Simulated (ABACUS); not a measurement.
## Band-structure run, with input and output: Ta

Ta (Im-3m, 1 atom in the cell), computed with Kohn-Sham DFT of a periodic cell, LDA, PseudoDojo NC SR 0.4.1 LDA stringent, no spin polarisation (ABACUS 3.10.1).

The structure derives from an entry of the Crystallography Open Database. It belongs to a series of runs on one base structure; here: bands on the converged density.

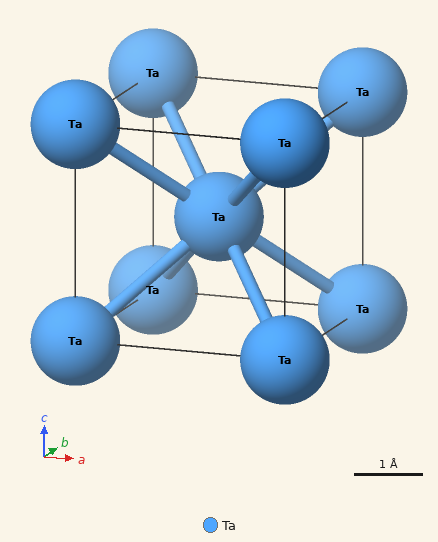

*The structure as given in the input (ball-and-stick view of the cell 2 times as large as that of the calculation, set on its symmetry axes, seen slightly off an axis).*

### Input file
```
INPUT_PARAMETERS
suffix              Ta
calculation         nscf
basis_type          lcao
pseudo_dir          ./
orbital_dir         ./
symmetry            -1
dft_functional      pz
ecutwfc             132.0
pseudo_rcut         10
nspin               1
nbands              24
ks_solver           genelpa
smearing_method     fd
smearing_sigma      0.00367493
scf_thr             1e-07
scf_nmax            100
mixing_type         broyden
mixing_beta         0.7
init_chg            file
out_band            1
```

### File STRU
```
ATOMIC_SPECIES
Ta 180.9479 Ta.upf

NUMERICAL_ORBITAL
Ta_confined-atom_7au_3s2p2d2f.orb

LATTICE_CONSTANT
1.8897261246

LATTICE_VECTORS
2.8601008600 0.0000000000 0.0000000000
-0.9533669531 2.6965289507 0.0000000000
-0.9533669531 -1.3482644749 2.3352625736

ATOMIC_POSITIONS
Direct

Ta
0.0
1
0.0000000000 0.0000000000 0.0000000000 1 1 1
```

### File KPT
```
K_POINTS
8
Line
0.00000000 0.00000000 0.00000000 10 // G
0.50000000 -0.50000000 0.50000000 10 // H
0.00000000 0.00000000 0.50000000 10 // N
0.00000000 0.00000000 0.00000000 10 // G
0.25000000 0.25000000 0.25000000 10 // P
0.50000000 -0.50000000 0.50000000 1 // H
0.25000000 0.25000000 0.25000000 10 // P
0.00000000 0.00000000 0.50000000 1 // N
```

Run on 4 threads of Intel Xeon (Sapphire Rapids), 16 GiB of memory available, shared host.

Launched with:
```bash
OMP_NUM_THREADS=1 mpirun -np 4 abacus > log
```

### Log
```
ABACUS v3.10.1

               Atomic-orbital Based Ab-initio Computation at UStc

 ------------------------------------------------------------------------------------

 READING GENERAL INFORMATION
                           global_out_dir = OUT.Ta/
                           global_in_card = INPUT
                               pseudo_dir = ./
                              orbital_dir = ./
                                    DSIZE = 4
                                    GSIZE = 1

 READING UNITCELL INFORMATION
                                    ntype = 1
                  lattice constant (Bohr) = 1.88973
              lattice constant (Angstrom) = 1

 READING ATOM TYPE 1
                               atom label = Ta
                      L=0, number of zeta = 3
                      L=1, number of zeta = 2
                      L=2, number of zeta = 2
                      L=3, number of zeta = 2
             number of atom for this type = 1

                        TOTAL ATOM NUMBER = 1
DIRECT COORDINATES
    atom                   x                   y                   z     mag                  vx                  vy                  vz
taud_Ta1            0.0000000000        0.0000000000        0.0000000000  0.0000        0.0000000000        0.0000000000        0.0000000000

                          Volume (Bohr^3) = 121.54
                             Volume (A^3) = 18.0103

 Lattice vectors: (Cartesian coordinate: in unit of a_0)
              +2.8601                  +0                  +0
            -0.953367            +2.69653                  +0
            -0.953367            -1.34826            +2.33526
 Reciprocal vectors: (Cartesian coordinate: in unit of 2 pi/a_0)
            +0.349638           +0.123616           +0.214109
                   -0           +0.370847           +0.214109
                   +0                  -0           +0.428217
 The esolver type has been set to : ksdft_lcao

                PAO radial cut off (Bohr) = 10

 Read in pseudopotential file is Ta.upf
                     pseudopotential type = NC
          exchange-correlation functional = SLAPWNOGXNOGC
                 nonlocal core correction = 1
                        valence electrons = 27
                                     lmax = 3
                           number of zeta = 5
                     number of projectors = 8
                           L of projector = 0
                           L of projector = 0
                           L of projector = 1
                           L of projector = 1
                           L of projector = 2
                           L of projector = 2
                           L of projector = 3
                           L of projector = 3
 XC functional updated to : pz
          exchange-correlation functional = PZ
     initial pseudo atomic orbital number = 17

 SETUP THE ELECTRONS NUMBER
            electron number of element Ta = 27
      total electron number of element Ta = 27
            AUTOSET number of electrons:  = 27
                           occupied bands = 14
                                   NLOCAL = 33
                                   NBANDS = 24
                                   NBANDS = 24
                                   NLOCAL = 33

%%%%%%%%%%%%%%%%%%%%%%%%%%%%%%%%%%%%%%%%%%%%%%%%%%%%%%%%%%%%%%%%%%%%%%%%%%%%%%%%%%%%%%%%%%%%%%%%%%%%%%%%%%
 Warning: the number of valence electrons in pseudopotential > 5 for Ta: [Xe] 4f14 5d3 6s2
 Pseudopotentials with additional electrons can yield (more) accurate outcomes, but may be less efficient.
 If you're confident that your chosen pseudopotential is appropriate, you can safely ignore this warning.
%%%%%%%%%%%%%%%%%%%%%%%%%%%%%%%%%%%%%%%%%%%%%%%%%%%%%%%%%%%%%%%%%%%%%%%%%%%%%%%%%%%%%%%%%%%%%%%%%%%%%%%%%%

 SETUP THE PLANE WAVE BASIS
 energy cutoff for charge/potential (unit:Ry) = 528
            fft grid for charge/potential = [ 40, 40, 40 ]
                        fft grid division = [ 5, 5, 5 ]
        big fft grid for charge/potential = [ 8, 8, 8 ]
                                     nbxx = 128
                                     nrxx = 16000

 SETUP PLANE WAVES FOR CHARGE/POTENTIAL
                    number of plane waves = 24883
                         number of sticks = 1151

 PARALLEL PW FOR CHARGE/POTENTIAL
     PROC   COLUMNS(POT)             PW
        1            288           6222
        2            287           6219
        3            288           6221
        4            288           6221
 --------------- sum -------------------
        4           1151          24883
                            number of |g| = 380
                                  max |g| = 47.6762
                                  min |g| = 0.18337

----------- Double Check Mixing Parameters Begin ------------
mixing_type: broyden
mixing_beta: 0.7
mixing_gg0: 1
mixing_gg0_min: 0.1
mixing_ndim: 8
----------- Double Check Mixing Parameters End ------------

 SETUP K-POINTS
                                    nspin = 1
                                   nkstot = 62
K-POINTS DIRECT COORDINATES
 KPOINTS    DIRECT_X    DIRECT_Y    DIRECT_Z  WEIGHT
       1  0.00000000  0.00000000  0.00000000  1.0000
       2  0.05000000 -0.05000000  0.05000000  1.0000
       3  0.10000000 -0.10000000  0.10000000  1.0000
       4  0.15000000 -0.15000000  0.15000000  1.0000
       5  0.20000000 -0.20000000  0.20000000  1.0000
       6  0.25000000 -0.25000000  0.25000000  1.0000
       7  0.30000000 -0.30000000  0.30000000  1.0000
       8  0.35000000 -0.35000000  0.35000000  1.0000
       9  0.40000000 -0.40000000  0.40000000  1.0000
      10  0.45000000 -0.45000000  0.45000000  1.0000
      11  0.50000000 -0.50000000  0.50000000  1.0000
      12  0.45000000 -0.45000000  0.50000000  1.0000
      13  0.40000000 -0.40000000  0.50000000  1.0000
      14  0.35000000 -0.35000000  0.50000000  1.0000
      15  0.30000000 -0.30000000  0.50000000  1.0000
      16  0.25000000 -0.25000000  0.50000000  1.0000
      17  0.20000000 -0.20000000  0.50000000  1.0000
      18  0.15000000 -0.15000000  0.50000000  1.0000
      19  0.10000000 -0.10000000  0.50000000  1.0000
      20  0.05000000 -0.05000000  0.50000000  1.0000
      21  0.00000000  0.00000000  0.50000000  1.0000
      22  0.00000000  0.00000000  0.45000000  1.0000
      23  0.00000000  0.00000000  0.40000000  1.0000
      24  0.00000000  0.00000000  0.35000000  1.0000
      25  0.00000000  0.00000000  0.30000000  1.0000
      26  0.00000000  0.00000000  0.25000000  1.0000
      27  0.00000000  0.00000000  0.20000000  1.0000
      28  0.00000000  0.00000000  0.15000000  1.0000
      29  0.00000000  0.00000000  0.10000000  1.0000
      30  0.00000000  0.00000000  0.05000000  1.0000
[... 32 further k points ...]

           k-point number in this process = 62
       minimum distributed K point number = 62

[... K-POINTS CARTESIAN COORDINATES: 62 rows ...]

[... K-POINTS DIRECT COORDINATES: 62 rows ...]

 SETUP PLANE WAVES FOR WAVE FUNCTIONS
     energy cutoff for wavefunc (unit:Ry) = 132
              fft grid for wave functions = [ 40, 40, 40 ]
                    number of plane waves = 4093
                         number of sticks = 345

 PARALLEL PW FOR WAVE FUNCTIONS
     PROC   COLUMNS(POT)             PW
        1             86           1023
        2             86           1023
        3             86           1023
        4             87           1024
 --------------- sum -------------------
        4            345           4093

 SET NONLOCAL PSEUDOPOTENTIAL PROJECTORS
 max number of nonlocal projetors among all species is 8

 -------------------------------------------
 NONSELF-CONSISTENT
 -------------------------------------------

 SETUP SEARCHING RADIUS FOR PROGRAM TO SEARCH ADJACENT ATOMS
                  longest orb rcut (Bohr) = 7
   longest nonlocal projector rcut (Bohr) = 2.34
                     search radius (Bohr) = 18.7
              searching radius is (Bohr)) = 18.7
         searching radius unit is (Bohr)) = 1.89
                         PeriodicBoundary = 1
                        Radius(unit:lat0) = 9.89
                                   glayer = [ 6, 6, 6 ]
                             glayer_minus = [ 5, 5, 5 ]

Find the coordinate range of the input atom(unit:lat0).
                                  min_tau = [ -23.8, -20.2, -11.7 ]
                                  max_tau = [ 23.8, 20.2, 11.7 ]
                                BoxNumber = [ 11, 11, 11 ]

 SETUP EXTENDED REAL SPACE GRID FOR GRID INTEGRATION
                          real space grid = [ 40, 40, 40 ]
                 big cell numbers in grid = [ 8, 8, 8 ]
             meshcell numbers in big cell = [ 5, 5, 5 ]
                        extended fft grid = [ 13, 13, 13 ]
                dimension of extened grid = [ 35, 35, 35 ]
                            UnitCellTotal = 125
              Atom number in sub-FFT-grid = 1
    Local orbitals number in sub-FFT-grid = 33
                                ParaV.nnr = 43061
                                 init_chg = file
 try to read charge from file
 Read in the charge density: OUT.Ta//Ta-CHARGE-DENSITY.restart

 LCAO ALGORITHM --------------- ION=   1  ELEC=   1--------------------------------
[... levels at 62 k points of this process ...]

 Density error is 0.00000000000
----------------------------------------------------------
     Energy           Rydberg                 eV
----------------------------------------------------------
 E_KohnSham     -648.3556582131      -8821.3312822386
 E_KS(sigma->0) -648.3548844194      -8821.3207542350
 E_Harris       -648.3556582131      -8821.3312822386
 E_band         0.8028231327         10.9229690905
 E_one_elec     -311.6429427401      -4240.1197627532
 E_Hartree      192.3028081466       2616.4139321943
 E_xc           -103.9171523043      -1413.8653912728
 E_Ewald        -425.0968237278      -5783.7390043997
 E_entropy(-TS) -0.0015475874        -0.0210560072
 E_descf        0.0000000000         0.0000000000
 E_exx          0.0000000000         0.0000000000
 E_Fermi        1.7474310103         23.7750186014
----------------------------------------------------------

 charge density convergence is achieved
 final etot is -8821.3312822 eV
 EFERMI = 23.775018601 eV

 STATE ENERGY(eV) AND OCCUPATIONS    NSPIN == 1
 1/62 kpoint (Cartesian) = 0.0000 0.0000 0.0000 (781 pws)
       1       -44.4608      0.0322581
       2       -10.0645      0.0322581
       3       -10.0645      0.0322581
       4       -10.0645      0.0322581
       5        4.15231      0.0322581
       6        4.15231      0.0322581
       7        4.15231      0.0322581
       8        4.18406      0.0322581
       9        4.18406      0.0322581
      10        4.18406      0.0322581
      11        4.18713      0.0322581
      12        15.2197      0.0322581
      13        23.8117      0.0104593
      14        23.8117      0.0104593
      15        23.8117      0.0104593
      16        27.0764    6.81667e-31
      17        27.0764    6.81667e-31
      18        37.9323        0.00000
      19        37.9323        0.00000
      20        37.9323        0.00000
      21        51.3088        0.00000
      22        51.3088        0.00000
      23        51.3088        0.00000
      24        53.6019        0.00000

 2/62 kpoint (Cartesian) = 0.017482 -0.012362 0.021411 (778 pws)
       1       -44.4554      0.0322581
       2       -10.1071      0.0322581
       3       -10.0836      0.0322581
       4       -10.0836      0.0322581
       5        4.15130      0.0322581
       6        4.15435      0.0322581
       7        4.15435      0.0322581
       8        4.18079      0.0322581
       9        4.18509      0.0322581
      10        4.18509      0.0322581
      11        4.18750      0.0322581
      12        15.4432      0.0322581
      13        23.7815      0.0150870
      14        23.7815      0.0150870
      15        23.9156     0.00182880
      16        26.7120    9.95600e-28
      17        27.2163    4.15052e-32
      18        38.3319        0.00000
      19        38.3319        0.00000
      20        38.3556        0.00000
      21        47.8787        0.00000
      22        51.1431        0.00000
      23        51.1431        0.00000
      24        53.9944        0.00000

 3/62 kpoint (Cartesian) = 0.034964 -0.024723 0.042822 (787 pws)
       1       -44.4398      0.0322581
       2       -10.2231      0.0322581
       3       -10.1394      0.0322581
       4       -10.1394      0.0322581
       5        4.14920      0.0322581
       6        4.15957      0.0322581
       7        4.15957      0.0322581
       8        4.17201      0.0322581
       9        4.18776      0.0322581
      10        4.18776      0.0322581
      11        4.18837      0.0322581
      12        16.0869      0.0322581
      13        23.7290      0.0230655
      14        23.7290      0.0230655
      15        24.2256    3.93285e-06
      16        25.7831    1.16596e-19
      17        27.5734    3.28317e-35
      18        39.4183        0.00000
      19        39.4691        0.00000
      20        39.4691        0.00000
      21        44.2459        0.00000
      22        50.4728        0.00000
      23        50.4728        0.00000
      24        55.4259        0.00000

 4/62 kpoint (Cartesian) = 0.052446 -0.037085 0.064233 (792 pws)
       1       -44.4160      0.0322581
       2       -10.3827      0.0322581
       3       -10.2272      0.0322581
       4       -10.2272      0.0322581
       5        4.14840      0.0322581
       6        4.16041      0.0322581
       7        4.16654      0.0322581
       8        4.16654      0.0322581
       9        4.18933      0.0322581
      10        4.19060      0.0322581
      11        4.19060      0.0322581
      12        17.0702      0.0322581
      13        23.7481      0.0203653
      14        23.7481      0.0203653
      15        24.5868    2.86658e-09
      16        24.7345    1.49391e-10
      17        27.9715    1.14319e-38
      18        40.6655        0.00000
      19        40.7279        0.00000
      20        41.1650        0.00000
      21        41.1650        0.00000
      22        49.0030        0.00000
      23        49.0030        0.00000
      24        57.9374        0.00000

 5/62 kpoint (Cartesian) = 0.069928 -0.049446 0.085643 (796 pws)
       1       -44.3869      0.0322581
       2       -10.5497      0.0322581
       3       -10.3390      0.0322581
       4       -10.3390      0.0322581
       5        4.14960      0.0322581
       6        4.15167      0.0322581
       7        4.17474      0.0322581
       8        4.17474      0.0322581
       9        4.19028      0.0322581
      10        4.19184      0.0322581
      11        4.19184      0.0322581
      12        18.2575      0.0322581
      13        23.3465      0.0322519
      14        23.9349     0.00126700
      15        23.9349     0.00126700
      16        25.4247    1.51226e-16
      17        28.2176    8.32840e-41
      18        38.4272        0.00000
      19        42.0214        0.00000
      20        42.9143        0.00000
      21        42.9143        0.00000
      22        47.2633        0.00000
      23        47.2633        0.00000
      24        56.2008        0.00000

 6/62 kpoint (Cartesian) = 0.087410 -0.061808 0.10705 (785 pws)
       1       -44.3559      0.0322581
       2       -10.6931      0.0322581
       3       -10.4644      0.0322581
       4       -10.4644      0.0322581
       5        4.14358      0.0322581
       6        4.16089      0.0322581
       7        4.18423      0.0322581
       8        4.18423      0.0322581
       9        4.19134      0.0322581
      10        4.19134      0.0322581
      11        4.19170      0.0322581
      12        19.4312      0.0322581
      13        22.1926      0.0322581
      14        24.3560    2.90025e-07
      15        24.3560    2.90025e-07
      16        26.2645    7.67290e-24
      17        28.0622    1.86553e-39
      18        37.8589        0.00000
      19        42.5526        0.00000
      20        42.5526        0.00000
      21        43.2019        0.00000
      22        47.8780        0.00000
      23        47.8780        0.00000
      24        53.6014        0.00000

[... levels at 56 further k points ...]

 --------------------------------------------
 !FINAL_ETOT_IS -8821.331282238611 eV
 --------------------------------------------

 Output bands in file: OUT.Ta/BANDS_1.dat
```

### Standard output
```
ABACUS v3.10.1

               Atomic-orbital Based Ab-initio Computation at UStc

 dft_functional readin is: pz
 dft_functional in pseudopot file is: SLAPWNOGXNOGC
 Please make sure this is what you need

%%%%%%%%%%%%%%%%%%%%%%%%%%%%%%%%%%%%%%%%%%%%%%%%%%%%%%%%%%%%%%%%%%%%%%%%%%%%%%%%%%%%%%%%%%%%%%%%%%%%%%%%%
 Warning: the number of valence electrons in pseudopotential > 5 for Ta: [Xe] 4f14 5d3 6s2
 Pseudopotentials with additional electrons can yield (more) accurate outcomes, but may be less efficient.
 If you're confident that your chosen pseudopotential is appropriate, you can safely ignore this warning.
%%%%%%%%%%%%%%%%%%%%%%%%%%%%%%%%%%%%%%%%%%%%%%%%%%%%%%%%%%%%%%%%%%%%%%%%%%%%%%%%%%%%%%%%%%%%%%%%%%%%%%%%%

 UNIFORM GRID DIM        : 40 * 40 * 40
 UNIFORM GRID DIM(BIG)   : 8 * 8 * 8
 ---------------------------------------------------------
 ---------------------------------------------------------
 SPIN    KPOINTS         PROCESSORS  THREADS     NBASE
 1       62              4           4           33
 ---------------------------------------------------------
 Use Systematically Improvable Atomic bases
 ---------------------------------------------------------
 ELEMENT ORBITALS        NBASE       NATOM       XC
 Ta      3s2p2d2f-7au    33          1
 ---------------------------------------------------------
 Initial plane wave basis and FFT box
 ---------------------------------------------------------
 -------------------------------------------
 NONSELF-CONSISTENT :
 -------------------------------------------
 START CHARGE      : file
 ITER       ETOT/eV          EDIFF/eV         DRHO     TIME/s
 GE1     -8.82133128e+03   0.00000000e+00   0.0000e+00   0.39
```

### Key numbers

```tsv
quantity	value
outcome	converged
space group (tolerance 0.01 Å)	Im-3m (229)
electrons treated	27
Fermi energy of the self-consistent step	23.153 eV
wall time	0.7 s (CPU time 2.6 s)
peak memory	0.36 GiB
```

### Remarks

Points of doubt noted for this run: home made orbitals. Spin–orbit coupling is left out, which matters for Ta.
